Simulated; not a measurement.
**Single-point calculation of C3H7Cl3GeO**

The run: single-point calculation of C3H7Cl3GeO (GeCl3(OiPr)). Method and program: RKS B2GP-PLYP/6-31G.

The geometry comes from this level: r2SCAN-D4/def2-SVP. Figures and captions count atoms from 1; the log counts them from 0 in places.

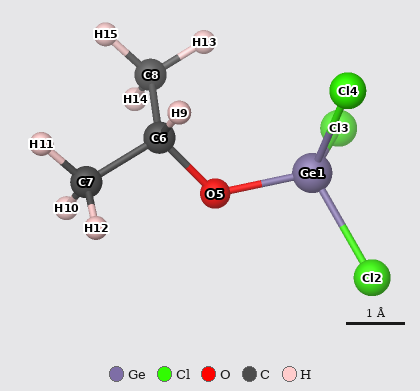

The structure (ball-and-stick view, seen at a tilt; atoms are numbered from 1 in the order of the input). Sticks mark near contacts. Bond lengths as drawn: Cl–Ge 2.13 to 2.15 Å, C–C 1.52 Å, C–H 1.10 to 1.11 Å, C–O 1.45 Å and Ge–O 1.75 Å.

**The input**
```yaml
crystal:
  periodic: [false, false, false]
  atoms:
    - {symbol: Ge, position_ang: [1.119852, 1.105418, 1.628701]}
    - {symbol: Cl, position_ang: [1.055389, 0.972752, 3.752049]}
    - {symbol: Cl, position_ang: [3.153235, 0.889517, 0.988775]}
    - {symbol: Cl, position_ang: [0.415148, 3.023195, 0.972985]}
    - {symbol: O, position_ang: [0.097530, -0.168177, 1.011773]}
    - {symbol: C, position_ang: [-0.557994, -0.104348, -0.277050]}
    - {symbol: C, position_ang: [-1.512857, -1.281801, -0.309797]}
    - {symbol: C, position_ang: [0.460968, -0.128794, -1.403903]}
    - {symbol: H, position_ang: [-1.135757, 0.838731, -0.325018]}
    - {symbol: H, position_ang: [-0.952494, -2.227657, -0.246957]}
    - {symbol: H, position_ang: [-2.093614, -1.276823, -1.244880]}
    - {symbol: H, position_ang: [-2.210631, -1.234901, 0.538709]}
    - {symbol: H, position_ang: [1.112782, 0.759068, -1.378116]}
    - {symbol: H, position_ang: [1.095409, -1.025991, -1.326516]}
    - {symbol: H, position_ang: [-0.046957, -0.140190, -2.380765]}
basis:
  gaussian: {orbitals: 6-31G, final_grid: {core_spheres: 8, valence_spheres: 7, degree: 23}}
hamiltonian: {xc: {name: B2GP-PLYP}}
scf: {omitted_lower_state_checks: [starts]}
output: {forces: true}
```

Launched with:
```bash
dft run in.yaml --threads 4 --pin off --events-out ev --progress --plain --max-ram 8704MiB
```

**What the program printed**
```
Functional definition: B2GP-PLYP
  name "B2GP-PLYP"
  cite "Karton, Tarnopolsky, Lamère, Schatz & Martin, J. Phys. Chem. A 112, 12868 (2008) doi:10.1021/jp801805p"
  cite "Becke, Phys. Rev. A 38, 3098 (1988) doi:10.1103/PhysRevA.38.3098"
  cite "Lee, Yang & Parr, Phys. Rev. B 37, 785 (1988) doi:10.1103/PhysRevB.37.785"
  parameter a = 0.65
  parameter c = 0.36
  exchange = (1 - a)*b88_x + a*exact_x
  correlation = (1 - c)*lyp_c + c*(mp2_os + mp2_ss)
these checks for a lower state are left out or cut short: starts
1360 factors; integrals over basis functions are off by at most 1.7e-4 eV
mean field evaluation 1: about -99292.4992 eV, gradient 4.5e1 eV
mean field evaluation 2: about -99292.4920 eV, gradient 4.5e1 eV
mean field evaluation 4: about -99297.3566 eV, gradient 6.7e0 eV
mean field evaluation 8: about -99297.4539 eV, gradient 5.2e-1 eV
mean field evaluation 16: about -99297.4542 eV, gradient 8.7e-5 eV
mean field -99297.45421557 eV, -3649.1141361904 hartree, gradient 1.7e-6 eV, S^2 0.000000; 0 other end points of the search recorded, 0 dependent functions left out
28 core orbitals not correlated: weight in the atoms' cores, before any rotation towards them, 1.000 or more for the frozen orbitals, at most 0.000 for the correlated occupied ones
reference -99297.45435255 eV, -3649.1141412241 hartree; 30, 30 occupied and 60, 60 virtual orbitals, 1360 factors
second order -23.23010260 eV of doubles, -0.00000000 eV of singles
the calculation of the forces begins
Total energy: -99305.81718948 eV, -3649.4214698130 hartree
Atom 0 at     1.119852     1.105418     1.628701 Å, force    -0.450079    -0.771639    -0.172811 eV/Å
Atom 1 at     1.055389     0.972752     3.752049 Å, force    -0.054642    -0.091683     1.493936 eV/Å
Atom 2 at     3.153235     0.889517     0.988775 Å, force     1.463531    -0.158391    -0.413428 eV/Å
Atom 3 at     0.415148     3.023195     0.972985 Å, force    -0.511851     1.387297    -0.436116 eV/Å
Atom 4 at     0.097530    -0.168177     1.011773 Å, force     0.277238    -0.145784     0.677412 eV/Å
Atom 5 at    -0.557994    -0.104348    -0.277050 Å, force    -0.935401     0.193864    -0.967808 eV/Å
Atom 6 at    -1.512857    -1.281801    -0.309797 Å, force    -0.290511    -0.389638     0.051440 eV/Å
Atom 7 at     0.460968    -0.128794    -1.403903 Å, force     0.370939    -0.019735    -0.368951 eV/Å
Atom 8 at    -1.135757     0.838731    -0.325018 Å, force     0.159882    -0.275042     0.013262 eV/Å
Atom 9 at    -0.952494    -2.227657    -0.246957 Å, force    -0.134165     0.248283    -0.013419 eV/Å
Atom 10 at    -2.093614    -1.276823    -1.244880 Å, force     0.128488     0.003130     0.202028 eV/Å
Atom 11 at    -2.210631    -1.234901     0.538709 Å, force     0.175320    -0.011515    -0.212348 eV/Å
Atom 12 at     1.112782     0.759068    -1.378116 Å, force    -0.138225    -0.205044    -0.074339 eV/Å
Atom 13 at     1.095409    -1.025991    -1.326516 Å, force    -0.175925     0.229342    -0.020183 eV/Å
Atom 14 at    -0.046957    -0.140190    -2.380765 Å, force     0.115404     0.006553     0.241325 eV/Å
Dipole moment:    -0.344385    -0.188339    -0.536609 e Å
Checks for a lower state left out: starts
```

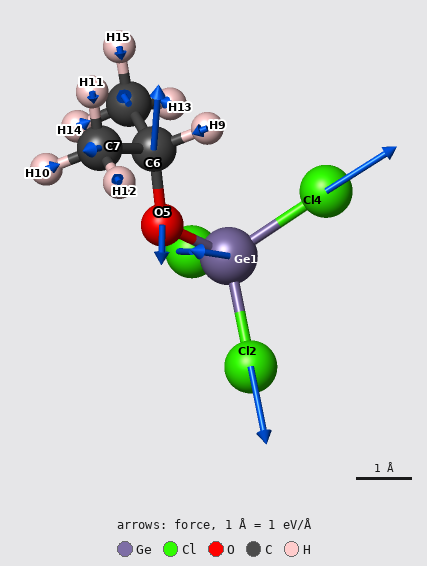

Forces on the atoms as blue arrows (ball-and-stick view, seen at a tilt; atoms are numbered from 1 in the order of the input). The largest act on Cl4 (1.54 eV/Å); Cl3 (1.53 eV/Å); Cl2 (1.50 eV/Å); C6 (1.36 eV/Å), among others. The geometry is not a stationary point of this energy.

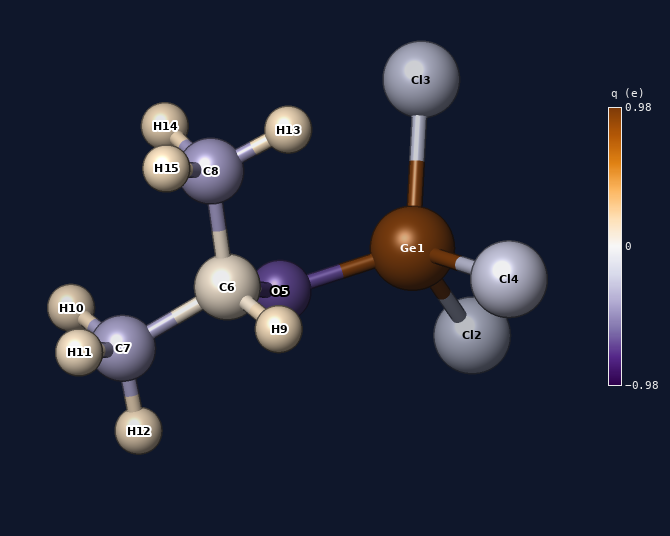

Mulliken charges, as the colour of each atom (ball-and-stick view, seen at a tilt; atoms are numbered from 1 in the order of the input). By element: Ge +0.93, Cl −0.24 to −0.20, O −0.68, C −0.44 to +0.11 and H +0.14 to +0.17 e.

**Summary**

| quantity | value |
| --- | --- |
| outcome | converged |
| total energy | −99305.8172 eV |
| mean-field energy | −99297.4544 eV |
| SCF solution under orbital rotations | stable |
| largest force (length of the vector) | 1.542 eV/Å |
| dipole moment | 3.19 D |
| hardware | 4 threads of Arm Neoverse V1, 23 GiB of memory available, shared host |
| wall time | 8 s (CPU time 28 s) |
| peak memory | 0.62 GiB |
